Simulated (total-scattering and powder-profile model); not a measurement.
# MnPSe₃: G(r) from the crystal structure

MnPSe₃ (space group R3̄, No. 148); a = 6.400 Å and c = 20.716 Å (computed by DFT). G(r) = 4πr(ρ(r) − ρ₀) was simulated for X-rays from the atoms' positions and thermal motion, cut at Q = 25 Å⁻¹ as a measurement would be.

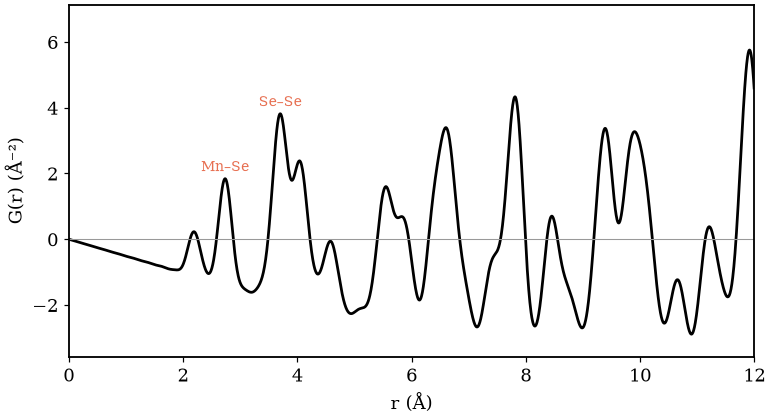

P–Se pairs make the first peak, at 2.19 Å. In the structure P has three Se neighbours at 2.19 Å. P–P pairs at 2.22 Å lie under the same peak or beside it. Next come Mn–Se pairs at 2.74 Å. Below the first distance there are no pairs, so G(r) falls along −4πρ₀r, here with ρ₀ = 0.041 atoms/Å³; the ripples on that line and between the peaks come from the cut at Q = 25 Å⁻¹. With X-rays a pair counts by the product of its electrons: Se–Se weighs 5.1 times as much as P–P.
